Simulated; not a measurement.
# MgCo3C (Pm-3m): from the cell to its phonons, part 2 of 4

Wanted: phonon frequencies of MgCo3C (Pm-3m) and what follows from them.

DFT PBEsol, scalar-relativistic, plane waves, PAW; PAW set soft_1.

So far. Step 6 (The orders compared): The start carried on is the ferromagnetic one.

### 7. Relaxation

The cell and atoms are relaxed, since residual forces and stress would shift the frequencies.

System of this step: MgCo3C (Pm-3m). It takes space group Pm-3m (No. 221, cubic). Conventional cell: a = 3.762 Å, b = 3.762 Å, c = 3.762 Å, α = 90.00°, β = 90.00°, γ = 90.00°. Mg has 12 Co at 2.66 Å nearest. Co has 2 C at 1.88 Å and 4 Mg at 2.66 Å and 8 Co at 2.66 Å nearest. C has 6 Co at 1.88 Å nearest. Farther neighbours are not listed.

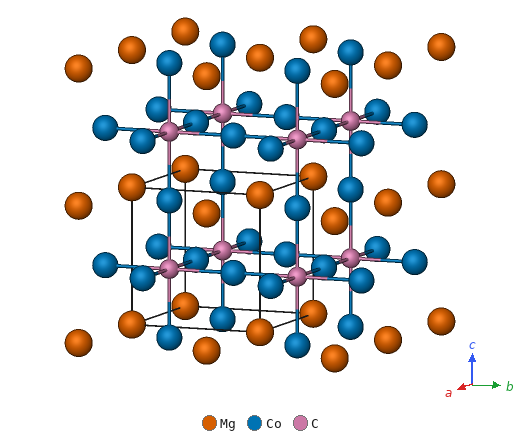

The cell of this step (magnesium orange, cobalt blue, carbon pink). 2×2×2 cells are drawn. Some periodic images of atoms are drawn too.

Contents of input.yaml:

```yaml
crystal:
  lattice:
    - [3.76239029, 0.0, 0.0]
    - [0.0, 3.76239029, 0.0]
    - [0.0, 0.0, 3.76239029]
  atoms:
    - { symbol: Mg, position: [0.0, 0.0, 0.0] }
    - { symbol: Co, position: [0.0, 0.5, 0.5], spin: 0.4 }
    - { symbol: Co, position: [0.5, 0.0, 0.5], spin: 0.4 }
    - { symbol: Co, position: [0.5, 0.5, 0.0], spin: 0.4 }
    - { symbol: C, position: [0.5, 0.5, 0.5] }
kpoints:
  mp_grid: { grid: [10, 10, 10] }
hamiltonian:
  xc: pbesol
  pseudopotentials: { kind: paw, paw: { folder: soft_1 }, xc_functional: pbe }
scf:
  occupations: { method: gaussian, width: 0.1 }
output:
  forces: true
  stress: true
  eigenvalues: true
  populations: true
  write_density: true
  write_potential: true
  elf: true
  volumetric_format: npy
magnetization:
  spin_polarized: true
relax:
  adjacent_minimum: "off"
  f_tol: 0.005
  max_steps: 80
  cell: { stress_tol: 0.05 }
```

Launch:

```sh
dft run input.yaml --threads 4 --pin off --max-ram 10240MiB --backend cpu --events-out ev --progress --plain --runs-dir out
```

Numbers of over 12 decimals in the logs are rounded to 6 here.

What it wrote:

```text
[...]
Crystal: 5 atoms, lattice volume = 53.259 Å³
Basis set: ecut = 420 eV, 1021 PW (Γ), exchange–correlation on 54×54×54 points (8 copies of the dense FFT grid, shifted against one another)
Bands: 40, of which v1, the nominal top of the filled ones, is band 33 counted from 1 (32 counted from 0)
Symmetry: 48 space group operations
[...]
k-points: 56 of 1000
[...]
Starting moments: Σ|m| = 1.2 μB on 3 of 5 sites
[...]
SCF iter   1: F=—  HF=-17436.463465 eV  |F-HF|=—  |Δ(HF+E_count)|=         —  Δρ=6.20e-2 (↑5.75e-2 ↓6.20e-2)  dr2=5.68e0  dr2_m=1.45e-2  M=1.040 μB ∫|m|=1.198 μB  β_m=0.30  ethr=3.10e-3  ⟨swp⟩=5.6  Hψ=14368  notcnv=0  defer=36
[...]
SCF iter  14: F=-17438.237187 eV  HF=-17438.237187 eV  |F-HF|=1.82e-9  |Δ(HF+E_count)|=   4.14e-9  Δρ=1.38e-6 (↑9.99e-7 ↓1.38e-6)  dr2=2.07e-9  dr2_m=2.47e-11  M=1.030 μB ∫|m|=1.326 μB  ethr=2.08e-11  ⟨swp⟩=10.8  Hψ=28612  notcnv=0
SCF 1 converged in 14 iterations: F = -17438.237187 eV  dr2 = 2.07e-9
[...]
relax step   1: F+E_penalty+E_count = -17438.23718697 eV  Δ(F+E_penalty+E_count) = +0.000e0 eV  max|allowed force component| = 5.101e-29 eV/Å  Δτ_max = 0.0000 Å  P = -5.690 GPa  Ω = 53.259 Å³  (14 SCF iters, dr2 threshold 1.00e-7 eV, accepted)
Crystal: 5 atoms, lattice volume = 52.499 Å³
[...]
SCF iter   8: F=-17438.258125 eV  HF=-17438.258125 eV  |F-HF|=2.92e-9  |Δ(HF+E_count)|=   2.69e-6  Δρ=5.03e-6 (↑1.55e-6 ↓5.03e-6)  dr2=5.98e-9  dr2_m=2.87e-9  M=1.019 μB ∫|m|=1.307 μB  ethr=2.73e-10  ⟨swp⟩=8.7  Hψ=33321  notcnv=0
SCF 2 converged in 8 iterations: F = -17438.258125 eV  dr2 = 5.98e-9
[...]
relax step   2: F+E_penalty+E_count = -17438.25812491 eV  Δ(F+E_penalty+E_count) = -2.094e-2 eV  max|allowed force component| = 2.729e-29 eV/Å  Δτ_max = 0.0000 Å  P = -2.831 GPa  Ω = 52.499 Å³  energy of the carried Pulay correction = +6.549e-4 eV  (8 SCF iters, dr2 threshold 5.00e-7 eV, accepted)
Crystal: 5 atoms, lattice volume = 51.768 Å³
[...]
SCF iter   8: F=-17438.264993 eV  HF=-17438.264993 eV  |F-HF|=1.91e-7  |Δ(HF+E_count)|=   3.25e-6  Δρ=1.35e-5 (↑1.05e-5 ↓1.35e-5)  dr2=2.25e-7  dr2_m=2.03e-9  M=1.007 μB ∫|m|=1.287 μB  ethr=4.04e-10  ⟨swp⟩=8.9  Hψ=34302  notcnv=0
SCF 3 converged in 8 iterations: F = -17438.264993 eV  dr2 = 2.25e-7
relax step   3: F+E_penalty+E_count = -17438.26499301 eV  Δ(F+E_penalty+E_count) = -6.868e-3 eV  max|allowed force component| = 4.604e-29 eV/Å  Δτ_max = 0.0000 Å  P = +0.141 GPa  Ω = 51.768 Å³  energy of the carried Pulay correction = +1.294e-3 eV  (8 SCF iters, dr2 threshold 5.00e-7 eV, accepted)
[...]
relax step   4: F+E_penalty+E_count = -17438.26497728 eV  Δ(F+E_penalty+E_count) = +1.573e-5 eV  max|allowed force component| = 2.406e-29 eV/Å  Δτ_max = 0.0000 Å  P = -0.006 GPa  Ω = 51.802 Å³  energy of the carried Pulay correction = +1.264e-3 eV  (8 SCF iters, dr2 threshold 4.98e-8 eV, accepted)
Basis set: ecut = 420 eV, 1021 PW (Γ), exchange–correlation on 50×50×50 points (8 copies of the dense FFT grid, shifted against one another)
[...]
SCF iter  10: F=-17438.263816 eV  HF=-17438.263816 eV  |F-HF|=1.09e-11  |Δ(HF+E_count)|=  1.09e-11  Δρ=1.24e-7 (↑1.24e-7 ↓1.23e-7)  dr2=2.33e-11  dr2_m=7.24e-15  M=1.008 μB ∫|m|=1.288 μB  ethr=1.00e-12  ⟨swp⟩=4.0  Hψ=17865  notcnv=0
SCF 5 converged in 10 iterations: F = -17438.263816 eV  dr2 = 2.33e-11
[...]
relax step   5: F+E_penalty+E_count = -17438.26381635 eV  Δ(F+E_penalty+E_count) = +1.161e-3 eV  max|allowed force component| = 2.658e-29 eV/Å  Δτ_max = 0.0000 Å  P = -0.023 GPa  Ω = 51.802 Å³  stress off target by 2.28e-2 GPa  SCF on the basis re-selected at this cell (its energy is not comparable with the rows above)  (10 SCF iters)
basis re-selected at this cell: Δ(F+E_penalty+E_count) = +1.161e-3 eV, ΔP = -0.017 GPa vs the last step (what re-selecting the basis moved, of the pressure what is left beyond the Pulay correction that the steps carried, after the strain that the cell walked since its last selection, with what the two solves' SCF thresholds leave and, on support functions, any second-order correction that the steps lacked; it is no measure of the basis error at this ecutwfc). The dense FFT grid was sized anew with the basis: this SCF ran on 25×25×25 points, the steps before it on 27×27×27, so part of this shift can come from that change (see relax.cell in the input reference). [rest of the remark cut]
SCF converged after 10 iterations
Magnetization: 1.0078 μB (33.0039 up, 31.9961 down)
Absolute magnetization: 1.2876 μB (∫|ρ↑−ρ↓|, with the PAW one-centre terms)
[...]
Per-site moments (μB) at R_I (Å): [(-0.020854, 1.087324), (0.359210, 0.768854), (0.359210, 0.768854), (0.359210, 0.768854), (-0.032848, 0.768854)]
Free energy (F): -17438.263816 eV
[...]
Internal energy: -17438.250069 eV  (E = F + TS)
E sigma→0 (E₀):  -17438.256943 eV
Entropy (-TS):   -0.013747 eV (-2.749 meV/atom)
Fermi energy:    15.520142 eV
[...]
--- Stress (GPa, compression-positive) ---
       -0.022751      -0.000000       0.000000
       -0.000000      -0.022751      -0.000000
        0.000000      -0.000000      -0.022751
  P = ⅓ Tr σ = -0.0228 GPa (-0.228 kbar)
--- Band table (eV; the first three rows and the last of 112) ---
  k-point 0 ↑: bands = [... 29 lower, 14.6227, 14.6227, 15.3522, 15.3522, 15.3522, 15.5293, 20.0777, 21.2862, ... 3 higher]
  k-point 1 ↑: bands = [... 29 lower, 14.6269, 14.6269, 15.3523, 15.4213, 15.4213, 15.4862, 20.1172, 20.7064, ... 3 higher]
  k-point 2 ↑: bands = [... 29 lower, 14.6282, 14.6282, 15.3526, 15.3598, 15.6225, 15.6225, 20.2332, 20.2977, ... 3 higher]
  k-point 55 ↓: bands = [... 29 lower, 14.6949, 15.2624, 15.2624, 15.8829, 15.8829, 15.8829, 17.9460, 17.9460, ... 3 higher]
--- Relaxed structure (4 steps of the walk, 4 accepted, 1 SCFs on fresh bases) ---
  F+E_penalty+E_count = -17438.26381635 eV   max|allowed force component| = 2.658e-29 eV/Å   (the final SCF, on the basis selected at the relaxed cell)
  cell:  # Å, volume = 51.8025 Å³
    - [3.727779, 0, 0]
    - [0, 3.727779, 0]
    - [0, 0, 3.727779]
  atoms:
    - { symbol: Mg, position: [0, 0, 0] }
    - { symbol: Co, position: [0, 0.5, 0.5] }
    - { symbol: Co, position: [0.5, 0, 0.5] }
    - { symbol: Co, position: [0.5, 0.5, 0] }
    - { symbol: C, position: [0.5, 0.5, 0.5] }
--- Löwdin populations: 5 sites ---
  site symbol       q [e]    m [muB]
     0     Mg      8.9383    -0.0120
     1     Co     16.7181     0.3793
     2     Co     16.7181     0.3793
     3     Co     16.7181     0.3793
     4      C      5.0051    -0.0548
  spilling = 0.013883 (of n_electrons = 65.000000)
```

Run time: 22 s. Hardware: 4 threads of Arm Neoverse V2, shared host; peak memory 0.5 GiB.

Step by step:

| step | energy less that of the first step (eV) | largest force component (eV/Å) | pressure (GPa) | volume (Å³) |
| --- | --- | --- | --- | --- |
| 1 | 0.0000 | 0.0000 | -5.69 | 53.26 |
| 2 | -0.0209 | 0.0000 | -2.83 | 52.50 |
| 3 | -0.0278 | 0.0000 | 0.14 | 51.77 |
| 4 | -0.0278 | 0.0000 | -0.01 | 51.80 |
| 5* | -0.0266 | 0.0000 | -0.02 | 51.80 |

Relaxation steps marked * repeat the geometry before them on a plane-wave basis chosen anew for their cell, so energy and pressure can jump there.

Forces are held to the 48 operations that the run works with; a distortion that breaks them can't arise in this run.

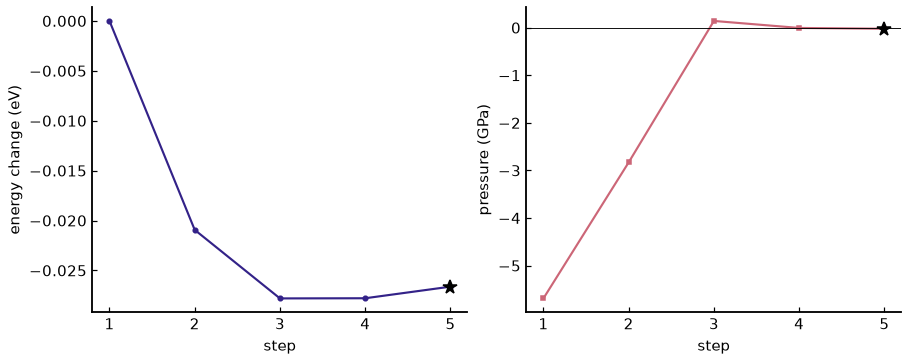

Energy and pressure along the relaxation. Stars mark steps on a basis chosen anew.

| conventional cell, symmetrised | before | after | change |
| --- | --- | --- | --- |
| a (Å) | 3.762 | 3.728 | -0.9 % |
| b (Å) | 3.762 | 3.728 | -0.9 % |
| c (Å) | 3.762 | 3.728 | -0.9 % |
| volume (Å³/atom) | 10.65 | 10.36 | -2.7 % |

The relaxed structure:

```xyz
5
Lattice="3.7278 0.0000 0.0000 0.0000 3.7278 0.0000 0.0000 0.0000 3.7278" Properties=species:S:1:pos:R:3 pbc="T T T"
Mg    0.0000    0.0000    0.0000
Co    0.0000    1.8639    1.8639
Co    1.8639    0.0000    1.8639
Co    1.8639    1.8639    0.0000
C     1.8639    1.8639    1.8639
```

This step gave:

```yaml
magnetization: 1.008 μB
absolute_magnetization: 1.288 μB
site_moments: -0.02085, 0.3592, 0.3592, 0.3592, -0.03285 μB
pressure: -0.02275 GPa
volume_per_atom: 10.36 Å³
```

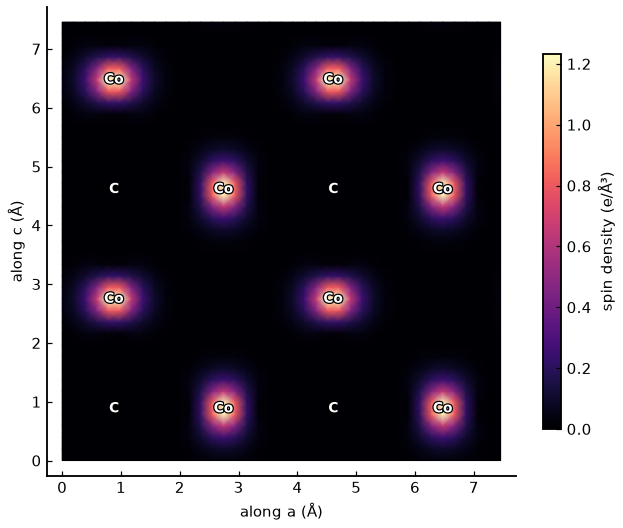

Spin density in the ac plane at fractional y = 0.500, with atoms of Co and C within 0.2 Å of it. The map starts off the cell's origin, so that atoms lie inside it.

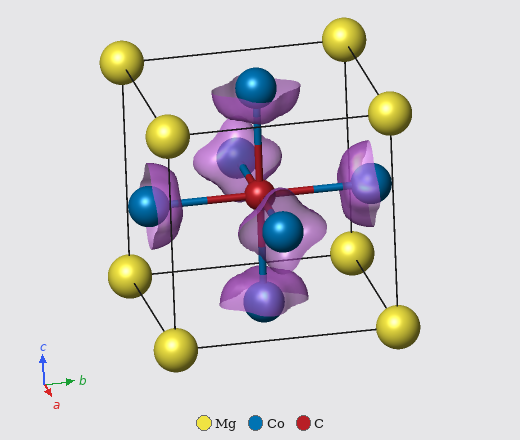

Surface of spin density = 0.082 e/Å³, which holds about 70 % of the integral of its size.

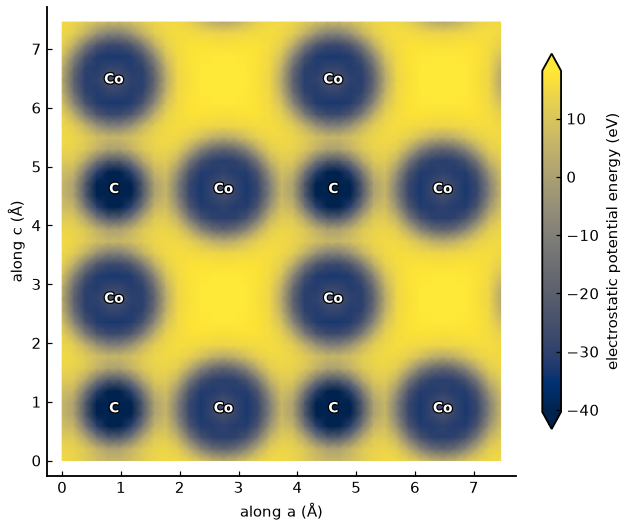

Electrostatic potential energy in the ac plane at fractional y = 0.500, with atoms of Co and C within 0.2 Å of it. With pseudopotentials it is smooth inside the atoms' cores, unlike the true potential. The map starts off the cell's origin, so that atoms lie inside it.

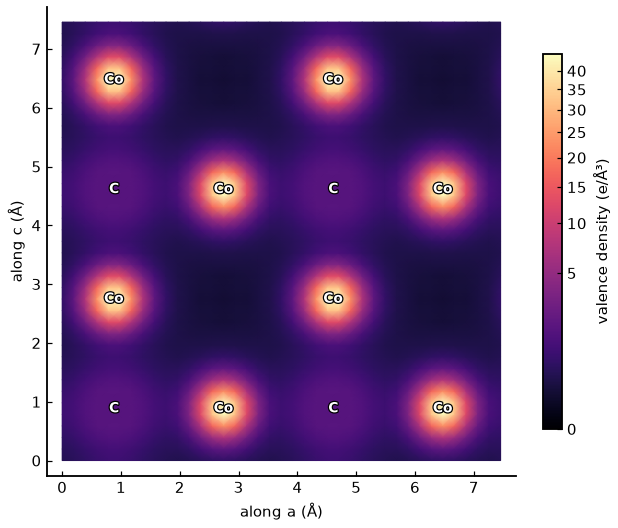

Valence density in the ac plane at fractional y = 0.500, with atoms of Co and C within 0.2 Å of it. It is the smooth field of the valence electrons, not physical close to the nuclei. The map starts off the cell's origin, so that atoms lie inside it. The colour scale is stretched toward low values.

In this step the volume went from 10.65 to 10.36 Å³/atom.

### 8. Tight relaxation

Phonons need a cell at rest on their own settings, so the relaxation is repeated with tight tolerances on forces and stress, using the mesh and the filling of the phonon run that follows.

Contents of input.yaml:

```yaml
crystal:
  lattice:
    - [3.7277790564, 0.0, 0.0]
    - [0.0, 3.7277790564, 0.0]
    - [0.0, 0.0, 3.7277790564]
  atoms:
    - { symbol: Mg, position: [0.0, 0.0, 0.0] }
    - { symbol: Co, position: [0.0, 0.5, 0.5], spin: 0.4 }
    - { symbol: Co, position: [0.5, 0.0, 0.5], spin: 0.4 }
    - { symbol: Co, position: [0.5, 0.5, 0.0], spin: 0.4 }
    - { symbol: C, position: [0.5, 0.5, 0.5] }
kpoints:
  mp_grid: { grid: [12, 12, 12] }
hamiltonian:
  xc: pbesol
  pseudopotentials: { kind: paw, paw: { folder: soft_1 }, xc_functional: pbe }
scf:
  occupations: { method: gaussian, width: 0.15 }
output:
  forces: true
  stress: true
  eigenvalues: true
  populations: true
magnetization:
  spin_polarized: true
relax:
  adjacent_minimum: "off"
  f_tol: 0.001
  max_steps: 60
  cell: { stress_tol: 0.01 }
```

What it wrote:

```text
[...]
Crystal: 5 atoms, lattice volume = 51.802 Å³
Basis set: ecut = 420 eV, 1021 PW (Γ), exchange–correlation on 50×50×50 points (8 copies of the dense FFT grid, shifted against one another)
Bands: 40, of which v1, the nominal top of the filled ones, is band 33 counted from 1 (32 counted from 0)
Symmetry: 48 space group operations
[...]
- { symbol: Co, position: [0.500000, 0.500000, 0.0] }
    - { symbol: C, position: [0.500000, 0.500000, 0.500000] }
--- Löwdin populations: 5 sites ---
  site symbol       q [e]    m [muB]
     0     Mg      8.9388    -0.0108
     1     Co     16.7179     0.3695
     2     Co     16.7179     0.3695
     3     Co     16.7179     0.3695
     4      C      5.0052    -0.0527
  spilling = 0.013882 (of n_electrons = 65.000000)
[key lines of the parts left out:]
SCF converged after 8 iterations
Magnetization: 0.9844 μB (32.9922 up, 32.0078 down)
Free energy (F): -17438.273050 eV
Fermi energy:    15.520248 eV
P = ⅓ Tr σ = -0.0025 GPa (-0.025 kbar)
```

The job ended after 13 s (4 threads; peak memory 0.55 GiB).

Little changed from the start: no atom moved by 0.005 Å and no cell edge by 0.1 %.

This step gave:

* magnetization: 0.9844 μB
* absolute magnetization: 1.251 μB
* site moments: -0.01996, 0.3497, 0.3497, 0.3497, -0.03170 μB
* pressure: -0.002543 GPa

The forces vanish by symmetry and the pressure is -0.003 GPa, within the tolerances set. The cell now holds 10.36 Å³/atom.

[end of part 2 of 4]

[Logs are printed without paths, hosts, clocks, repeated set-up lines and the standing remarks that a program may print on its own settings, such as how far it seeks lower states.]

[Hosts, paths, dates, database ids (printed as entryN), source tags and the programs' standing remarks are cut or masked in the printed files.]
